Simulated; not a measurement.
## Geometry relaxation of LiW18Se36 (part 1 of 4)

LiW18Se36 (defect cell, 55 atoms in the cell), computed with DFT PBE, scalar-relativistic, plane waves, PAW, spin-polarised.

The structure derives from a Materials Project entry.

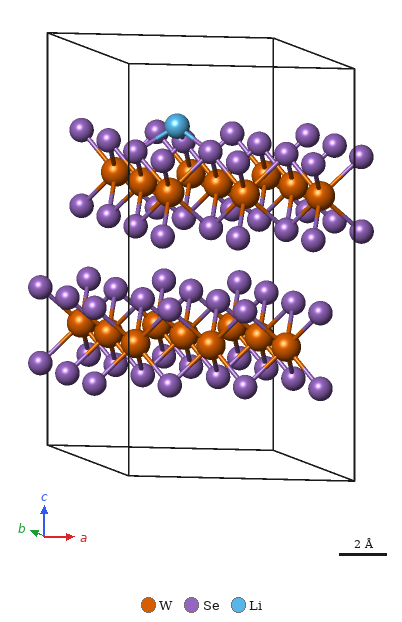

**Figure 1.** The input geometry (ball-and-stick view of the cell of the calculation, with the vacuum cut short, seen slightly off an axis; bonded neighbours outside the cell are drawn too). An atom can appear more than once, as a periodic image.

**Input file**
```yaml
crystal:
  lattice:
    - [9.95356, 0.0, 0.0]
    - [-4.97678, 8.620036, 0.0]
    - [0.0, 0.0, 24.068519]
  atoms:
    - { symbol: W, position: [0.222222, 0.111111, 0.141538] }
    - { symbol: W, position: [0.222222, 0.444444, 0.141538] }
    - { symbol: W, position: [0.222222, 0.777778, 0.141538] }
    - { symbol: W, position: [0.555556, 0.111111, 0.141538] }
    - { symbol: W, position: [0.555556, 0.444444, 0.141538] }
    - { symbol: W, position: [0.555556, 0.777778, 0.141538] }
    - { symbol: W, position: [0.888889, 0.111111, 0.141538] }
    - { symbol: W, position: [0.888889, 0.444444, 0.141538] }
    - { symbol: W, position: [0.888889, 0.777778, 0.141538] }
    - { symbol: W, position: [0.111111, 0.222222, 0.858462] }
    - { symbol: W, position: [0.111111, 0.555556, 0.858462] }
    - { symbol: W, position: [0.111111, 0.888889, 0.858462] }
    - { symbol: W, position: [0.444444, 0.222222, 0.858462] }
    - { symbol: W, position: [0.444444, 0.555556, 0.858462] }
    - { symbol: W, position: [0.444444, 0.888889, 0.858462] }
    - { symbol: W, position: [0.777778, 0.222222, 0.858462] }
    - { symbol: W, position: [0.777778, 0.555556, 0.858462] }
    - { symbol: W, position: [0.777778, 0.888889, 0.858462] }
    - { symbol: Se, position: [0.1086273818, 0.2185289371, 0.2087846714], spin: 0.5 }
    - { symbol: Se, position: [0.111111, 0.555556, 0.210594] }
    - { symbol: Se, position: [0.111111, 0.888889, 0.210594] }
    - { symbol: Se, position: [0.44216705, 0.2229908621, 0.2111749984], spin: 0.5 }
    - { symbol: Se, position: [0.4451214084, 0.5591578448, 0.212177798], spin: 0.5 }
    - { symbol: Se, position: [0.444444, 0.888889, 0.210594] }
    - { symbol: Se, position: [0.777778, 0.222222, 0.210594] }
    - { symbol: Se, position: [0.777778, 0.555556, 0.210594] }
    - { symbol: Se, position: [0.777778, 0.888889, 0.210594] }
    - { symbol: Se, position: [0.222222, 0.111111, 0.927562] }
    - { symbol: Se, position: [0.222222, 0.444444, 0.927562] }
    - { symbol: Se, position: [0.222222, 0.777778, 0.927562] }
    - { symbol: Se, position: [0.555556, 0.111111, 0.927562] }
    - { symbol: Se, position: [0.555556, 0.444444, 0.927562] }
    - { symbol: Se, position: [0.555556, 0.777778, 0.927562] }
    - { symbol: Se, position: [0.888889, 0.111111, 0.927562] }
    - { symbol: Se, position: [0.888889, 0.444444, 0.927562] }
    - { symbol: Se, position: [0.888889, 0.777778, 0.927562] }
    - { symbol: Se, position: [0.111111, 0.222222, 0.072438] }
    - { symbol: Se, position: [0.111111, 0.555556, 0.072438] }
    - { symbol: Se, position: [0.111111, 0.888889, 0.072438] }
    - { symbol: Se, position: [0.444444, 0.222222, 0.072438] }
    - { symbol: Se, position: [0.444444, 0.555556, 0.072438] }
    - { symbol: Se, position: [0.444444, 0.888889, 0.072438] }
    - { symbol: Se, position: [0.777778, 0.222222, 0.072438] }
    - { symbol: Se, position: [0.777778, 0.555556, 0.072438] }
    - { symbol: Se, position: [0.777778, 0.888889, 0.072438] }
    - { symbol: Se, position: [0.222222, 0.111111, 0.789406] }
    - { symbol: Se, position: [0.222222, 0.444444, 0.789406] }
    - { symbol: Se, position: [0.222222, 0.777778, 0.789406] }
    - { symbol: Se, position: [0.555556, 0.111111, 0.789406] }
    - { symbol: Se, position: [0.555556, 0.444444, 0.789406] }
    - { symbol: Se, position: [0.555556, 0.777778, 0.789406] }
    - { symbol: Se, position: [0.888889, 0.111111, 0.789406] }
    - { symbol: Se, position: [0.888889, 0.444444, 0.789406] }
    - { symbol: Se, position: [0.888889, 0.777778, 0.789406] }
    - { symbol: Li, position: [0.3347214553, 0.334116354, 0.2510452248], spin: 0.5 }
magnetization:
  spin_polarized: true
basis:
  ecutwfc: 420
  fft_grid_basis: typed
kpoints:
  mp_grid: { grid: [3, 3, 1] }
hamiltonian:
  xc: pbe
  pseudopotentials: { kind: paw }
scf:
  occupations: { method: gaussian, width: 0.05 }
output:
  forces: true
  stress: false
  eigenvalues: false
  bader: false
  write_density: false
  volumetric_format: npy
  populations: true
relax:
  adjacent_minimum: "off"
  max_steps: 30
  f_tol: 0.05
```

Run on 8 threads of Arm Neoverse V2, 24 GiB of memory available, shared host.

Run as:
```bash
dft run input.yaml --threads 8 --pin off --max-ram 16384MiB --backend cpu --events-out ev --progress --plain --runs-dir out
```

**What the program printed**
```
settings of this run that can trade accuracy for cost: output.eigenvalues: false. Do not mix this run's numbers with those of runs without the same settings; the input reference describes each key
Engine: dft, aarch64-unknown-linux-gnu
Pseudopotentials: kind: paw
Pseudopotential: W, paw, valence charge 14, recommended cutoff 420 eV (normal), W.paw
Pseudopotential: Se, paw, valence charge 16, recommended cutoff 420 eV (normal), Se.paw
Pseudopotential: Li, paw, valence charge 3, recommended cutoff 420 eV (normal), Li.paw
Functional definition: PBE
  parameter kappa = 0.804
  parameter beta = 0.06672455060314922
  exchange = pbe_x(kappa = kappa, mu = beta*pi^2/3)
  correlation = pbe_c(beta = beta)
Crystal: 55 atoms, lattice volume = 2065.080 Å³
Basis set: ecut = 420 eV, 40437 PW (Γ), exchange–correlation on 144×144×324 points (8 copies of the dense FFT grid, shifted against one another)
Bands: 500, of which v1, the nominal top of the filled ones, is band 416 counted from 1 (415 counted from 0)
Symmetry: 1 space group operations
Space group: P1 (ITA 1), of the structure as read, at distance tolerance 1.3e-4 Å
Magnetic group: BNS 1.1 (UNI 1), of the structure as read, at distance tolerance 1.3e-4 Å
k-points: 5 of 9 (time reversal used)
Non-local potential: W, projectors of the file, l = 0: 3, l = 1: 2, l = 2: 2, l = 3: 1
Non-local potential: Se, projectors of the file, l = 0: 2, l = 1: 2, l = 2: 3, l = 3: 1
Non-local potential: Li, projectors of the file, l = 0: 3, l = 1: 2, l = 2: 1
PAW form: soft (Blöchl's): semilocal exchange-correlation on the pseudo side does not see the compensation charge
PAW one-centre angular grid: W, 590 points (default); XC on 64 Gauss nodes
PAW one-centre angular grid: Se, 590 points (default); XC on 64 Gauss nodes
PAW one-centre angular grid: Li, 110 points (default); XC on 64 Gauss nodes
Starting moments: Σ|m| = 2 μB on 4 of 55 sites
Initial wavefunctions: pseudopotential atomic-orbital guess
Functional: x = pbe(κ = 0.804, μ = 0.2195149727645171), c = pbe(β = 0.06672455060314922)
iter 1 solved again at ethr=2.47e-3 eV; its pass at ethr=3.10e-3 eV (dr2=2.05e1 eV) is discarded
SCF iter   1: F=—  HF=-384049.482820 eV  |F-HF|=—  |Δ(HF+E_count)|=         —  Δρ=1.24e-2 (↑1.24e-2 ↓1.24e-2)  dr2=2.07e1  dr2_m=9.35e-2  M=0.084 μB ∫|m|=0.580 μB  β_m=0.30  ethr=2.47e-3  ⟨swp⟩=1.7  Hψ=25067  notcnv=0
Mixer restart at iter 1: flushing history
preconditioner: auto → Resta (q_TF=auto, 2.344 Å⁻¹)  ε∞=3.8  [insulator: Δε(μ)=0.262 eV  Ē_g=8.803 eV  σ=0.050 eV  W_gap=0.85  n_scr=472 (ndim 8)  ℏωp=14.7 eV  f_vac=0.445  D(μ)=5.95/eV (n_scr^D=4)  ε∞_Penn≈3.8  vacuum switching on, ρ_ref=5.6e-3 e/Å³]
spin=Collinear: Resta preconditioning applied to the charge; magnetization (m = ρ↑ − ρ↓) channel mixes plain (no charge-response kernel on spin).
SCF iter   2: F=—  HF=-384047.429590 eV  |F-HF|=—  |Δ(HF+E_count)|=    2.05e0  Δρ=9.11e-3 (↑8.87e-3 ↓9.11e-3)  dr2=9.01e0  dr2_m=4.95e-2  M=0.305 μB ∫|m|=0.467 μB  β_m=0.59  ethr=2.47e-3  ⟨swp⟩=2.0  Hψ=10430  notcnv=0  defer=32
SCF iter   3: F=—  HF=-384047.978518 eV  |F-HF|=—  |Δ(HF+E_count)|=   5.49e-1  Δρ=4.10e-3 (↑4.10e-3 ↓4.04e-3)  dr2=1.12e1  dr2_m=5.18e-3  M=0.037 μB ∫|m|=0.187 μB  β_m=0.46  ethr=1.08e-3  ⟨swp⟩=2.8  Hψ=6798  notcnv=0  defer=743
SCF iter   4: F=—  HF=-384047.087812 eV  |F-HF|=—  |Δ(HF+E_count)|=   8.91e-1  Δρ=1.66e-3 (↑1.48e-3 ↓1.66e-3)  dr2=4.15e-1  dr2_m=1.57e-3  M=0.146 μB ∫|m|=0.189 μB  β_m=0.55  ethr=1.08e-3  ⟨swp⟩=2.2  Hψ=5813  notcnv=0  defer=731
SCF iter   5: F=—  HF=-384047.107247 eV  |F-HF|=—  |Δ(HF+E_count)|=   1.94e-2  Δρ=8.85e-4 (↑8.01e-4 ↓8.85e-4)  dr2=1.93e-1  dr2_m=3.05e-4  M=0.070 μB ∫|m|=0.096 μB  β_m=0.54  ethr=5.00e-5  ⟨swp⟩=2.0  Hψ=6737  notcnv=0  defer=738
SCF iter   6: F=—  HF=-384047.106029 eV  |F-HF|=—  |Δ(HF+E_count)|=         —  Δρ=4.51e-4 (↑4.51e-4 ↓4.46e-4)  dr2=5.40e-2  dr2_m=7.17e-5  M=0.027 μB ∫|m|=0.041 μB  β_m=0.54  ethr=2.32e-5  ⟨swp⟩=2.0  Hψ=6337  notcnv=0  defer=738
SCF iter   7: F=—  HF=-384047.111733 eV  |F-HF|=—  |Δ(HF+E_count)|=   5.70e-3  Δρ=3.01e-4 (↑2.96e-4 ↓3.01e-4)  dr2=2.71e-2  dr2_m=1.38e-5  M=0.012 μB ∫|m|=0.019 μB  β_m=0.48  ethr=6.50e-6  ⟨swp⟩=2.2  Hψ=6476  notcnv=0  defer=738
SCF iter   8: F=—  HF=-384047.112046 eV  |F-HF|=—  |Δ(HF+E_count)|=   3.13e-4  Δρ=1.44e-4 (↑1.44e-4 ↓1.42e-4)  dr2=2.97e-3  dr2_m=1.01e-5  M=0.011 μB ∫|m|=0.018 μB  β_m=0.69  ethr=3.26e-6  ⟨swp⟩=2.2  Hψ=6155  notcnv=0  defer=732
SCF iter   9: F=—  HF=-384047.114797 eV  |F-HF|=—  |Δ(HF+E_count)|=   2.75e-3  Δρ=7.70e-5 (↑7.70e-5 ↓7.51e-5)  dr2=2.12e-3  dr2_m=1.20e-6  M=0.005 μB ∫|m|=0.007 μB  β_m=0.56  ethr=3.58e-7  ⟨swp⟩=2.3  Hψ=6641  notcnv=0  defer=732
SCF iter  10: F=—  HF=-384047.114730 eV  |F-HF|=—  |Δ(HF+E_count)|=   6.76e-5  Δρ=2.60e-5 (↑2.55e-5 ↓2.60e-5)  dr2=1.69e-4  dr2_m=1.94e-7  M=0.002 μB ∫|m|=0.003 μB  β_m=0.59  ethr=2.55e-7  ⟨swp⟩=2.1  Hψ=6096  notcnv=0  defer=729
SCF iter  11: F=—  HF=-384047.114751 eV  |F-HF|=—  |Δ(HF+E_count)|=   2.08e-5  Δρ=2.13e-5 (↑2.13e-5 ↓2.09e-5)  dr2=1.35e-4  dr2_m=7.90e-8  M=0.001 μB ∫|m|=0.002 μB  β_m=0.50  ethr=2.04e-8  ⟨swp⟩=2.4  Hψ=6620  notcnv=0  defer=726
SCF iter  12: F=-384047.114746 eV  HF=-384047.114751 eV  |F-HF|=5.35e-6  |Δ(HF+E_count)|=   5.49e-7  Δρ=9.71e-6 (↑9.71e-6 ↓8.34e-6)  dr2=1.39e-5  dr2_m=4.79e-8  M=0.001 μB ∫|m|=0.001 μB  ethr=7.52e-9  ⟨swp⟩=2.0  Hψ=12798  notcnv=0
WARN: the starting moments were not kept: the SCF closed with an absolute magnetisation of 1.3e-3 μB, where they sum to 2 μB in size (4 sites). That is at most 0.1 of that sum. Measured as dr2_m measures the in/out step, that magnetisation stands 2.1e-8 eV from none, at or under the dr2_threshold of 6.3e-5 eV: it is no larger than a step whose dr2_m would equal this threshold. The system may hold no moment; this SCF shows only that its start led to no more than that. To try another start: raise the starting moments (crystal.atoms[].spin, magnetization.per_species, magnetization.initial_magnetization, or on a non-collinear deck that types none of these the spinor_matrix: blocks that start its atoms; where the total moment is fixed, keep their sum and leave initial_magnetization as it is; typed ones take the place of any that the run laid by itself, positive ones on a crystal's lanthanoids without a Hubbard term where scf.initial_density.shell_occupations: [] is typed) or, if the notice of its spin-set hold's release reads "site moments contracting" or "site moments show no strong build", lengthen the hold (scf.mixing.spin_hold: { on: { confirm: 4 } }). Each may lead to a state that holds a moment. A second SCF, from the converged charge density, with the starting moments and any scf.initial_density.shell_occupations laid on it anew, would have followed, and was not run: the deck does not ask for one (magnetization.retry_lost_moments is false, the default). To let it run, set magnetization.retry_lost_moments: true and run the deck again, where that key's refused combinations let it; where memory then withholds it, that run's warning says so.
SCF 1 converged in 12 iterations: F = -384047.114746 eV  dr2 = 1.39e-5
  greatest PAW one-centre occupation: 1.000 electrons in one spin orbital (limit 2), on the Li atom at site 54 (counted from 0), in its partial waves of l = 0
relax step   1: F+E_penalty+E_count = -384047.11474572 eV  Δ(F+E_penalty+E_count) = +0.000e0 eV  max|allowed force component| = 1.912e0 eV/Å  Δτ_max = 0.0000 Å  (12 SCF iters, dr2 threshold 6.25e-5 eV, accepted)
Initial density: handed on by an earlier stage of this run
Starting moments: Σ|m| = 2 μB on 4 of 55 sites; this step starts from the density that it was given
Initial wavefunctions: those handed on with the density
iter 1 solved again at ethr=1.40e-4 eV; its pass at ethr=3.10e-3 eV (dr2=1.16e0 eV) is discarded
SCF iter   1: F=—  HF=-384047.230302 eV  |F-HF|=—  |Δ(HF+E_count)|=         —  Δρ=5.24e-3 (↑5.24e-3 ↓5.13e-3)  dr2=1.17e0  dr2_m=2.75e-1  M=-0.004 μB ∫|m|=0.106 μB  β_m=0.30  ethr=1.40e-4  ⟨swp⟩=2.0  Hψ=20372  notcnv=0  defer=703
preconditioner: auto → Resta (q_TF=auto, 2.344 Å⁻¹)  ε∞=4.0  [insulator: Δε(μ)=1.325 eV  Ē_g=8.476 eV  σ=0.050 eV  W_gap=0.54  n_scr=472 (ndim 8)  ℏωp=14.7 eV  f_vac=0.450  D(μ)=29.44/eV (n_scr^D=150)  ε∞_Penn≈4.0  vacuum switching on, ρ_ref=5.2e-3 e/Å³]
spin=Collinear: Resta preconditioning applied to the charge; magnetization (m = ρ↑ − ρ↓) channel mixes plain (no charge-response kernel on spin).
SCF iter   2: F=—  HF=-384047.298299 eV  |F-HF|=—  |Δ(HF+E_count)|=   6.80e-2  Δρ=3.65e-3 (↑3.65e-3 ↓3.55e-3)  dr2=2.57e-1  dr2_m=1.43e-1  M=-0.004 μB ∫|m|=0.080 μB  β_m=0.45  ethr=1.40e-4  ⟨swp⟩=2.0  Hψ=7274  notcnv=0  defer=744
SCF iter   3: F=—  HF=-384047.409477 eV  |F-HF|=—  |Δ(HF+E_count)|=   1.11e-1  Δρ=1.98e-3 (↑1.98e-3 ↓1.93e-3)  dr2=1.36e-1  dr2_m=3.90e-2  M=-0.001 μB ∫|m|=0.047 μB  β_m=0.61  ethr=3.09e-5  ⟨swp⟩=2.0  Hψ=7274  notcnv=0  defer=746
SCF iter   4: F=—  HF=-384047.470343 eV  |F-HF|=—  |Δ(HF+E_count)|=   6.09e-2  Δρ=7.53e-4 (↑7.53e-4 ↓7.52e-4)  dr2=1.59e-1  dr2_m=9.39e-4  M=0.001 μB ∫|m|=0.014 μB  β_m=0.49  ethr=1.64e-5  ⟨swp⟩=2.0  Hψ=7274  notcnv=0  defer=746
SCF iter   5: F=—  HF=-384047.458461 eV  |F-HF|=—  |Δ(HF+E_count)|=   1.19e-2  Δρ=1.84e-4 (↑1.84e-4 ↓1.75e-4)  dr2=4.15e-3  dr2_m=9.59e-5  M=0.001 μB ∫|m|=0.008 μB  β_m=0.59  ethr=1.64e-5  ⟨swp⟩=2.0  Hψ=7174  notcnv=0  defer=746
SCF iter   6: F=—  HF=-384047.458293 eV  |F-HF|=—  |Δ(HF+E_count)|=   1.67e-4  Δρ=1.35e-4 (↑1.35e-4 ↓1.32e-4)  dr2=4.22e-3  dr2_m=1.59e-5  M=0.001 μB ∫|m|=0.004 μB  β_m=0.53  ethr=4.99e-7  ⟨swp⟩=2.8  Hψ=7200  notcnv=0  defer=746
SCF iter   7: F=—  HF=-384047.458001 eV  |F-HF|=—  |Δ(HF+E_count)|=   2.92e-4  Δρ=4.08e-5 (↑4.08e-5 ↓4.04e-5)  dr2=3.52e-4  dr2_m=3.35e-6  M=0.001 μB ∫|m|=0.003 μB  β_m=0.53  ethr=4.99e-7  ⟨swp⟩=2.0  Hψ=5782  notcnv=0  defer=746
SCF iter   8: F=—  HF=-384047.458010 eV  |F-HF|=—  |Δ(HF+E_count)|=   9.42e-6  Δρ=2.45e-5 (↑2.45e-5 ↓2.37e-5)  dr2=1.10e-4  dr2_m=1.10e-6  M=0.001 μB ∫|m|=0.002 μB  β_m=0.57  ethr=4.24e-8  ⟨swp⟩=2.0  Hψ=6191  notcnv=0  defer=746
SCF iter   9: F=-384047.457983 eV  HF=-384047.458013 eV  |F-HF|=2.97e-5  |Δ(HF+E_count)|=   2.48e-6  Δρ=1.41e-5 (↑1.41e-5 ↓1.37e-5)  dr2=4.62e-5  dr2_m=2.48e-7  M=0.001 μB ∫|m|=0.001 μB  ethr=1.20e-8  ⟨swp⟩=2.0  Hψ=13976  notcnv=0
the starting moments were not kept: the SCF closed with an absolute magnetisation of 1.3e-3 μB, where they sum to 2 μB in size (4 sites). That is at most 0.1 of that sum. Measured as dr2_m measures the in/out step, that magnetisation stands 4.0e-8 eV from none, at or under the dr2_threshold of 1.0e-4 eV: it is no larger than a step whose dr2_m would equal this threshold.
SCF 2 converged in 9 iterations: F = -384047.457983 eV  dr2 = 4.62e-5
[... from here on the iterations of each SCF are left out, up to the last one ...]
relax step   2: F+E_penalty+E_count = -384047.45798297 eV  Δ(F+E_penalty+E_count) = -3.432e-1 eV  max|allowed force component| = 7.789e-1 eV/Å  Δτ_max = 0.1910 Å  (9 SCF iters, dr2 threshold 1.00e-4 eV, accepted)
preconditioner: auto → LDOS  [metal: Δε(μ)=0.041 eV  Ē_g=8.495 eV  σ=0.050 eV  W_gap=0.42  n_scr=272 (ndim 8)  ℏωp=14.7 eV  f_vac=0.456  D(μ)=24.81/eV (n_scr^D=100)]
spin=Collinear: LDOS preconditioning applied to the charge; magnetization (m = ρ↑ − ρ↓) channel mixes plain (no charge-response kernel on spin).
the starting moments were not kept: the SCF closed with an absolute magnetisation of 7.2e-4 μB, where they sum to 2 μB in size (4 sites). That is at most 0.1 of that sum. Measured as dr2_m measures the in/out step, that magnetisation stands 1.0e-8 eV from none, at or under the dr2_threshold of 3.8e-5 eV: it is no larger than a step whose dr2_m would equal this threshold.
SCF 3 converged in 9 iterations: F = -384047.728561 eV  dr2 = 2.60e-5
```

Run time: the run behind this (55 atoms in its input) took 40 min of wall time on 8 threads of Arm Neoverse V2. The machine was shared, so the time is rough. The program was a development build.
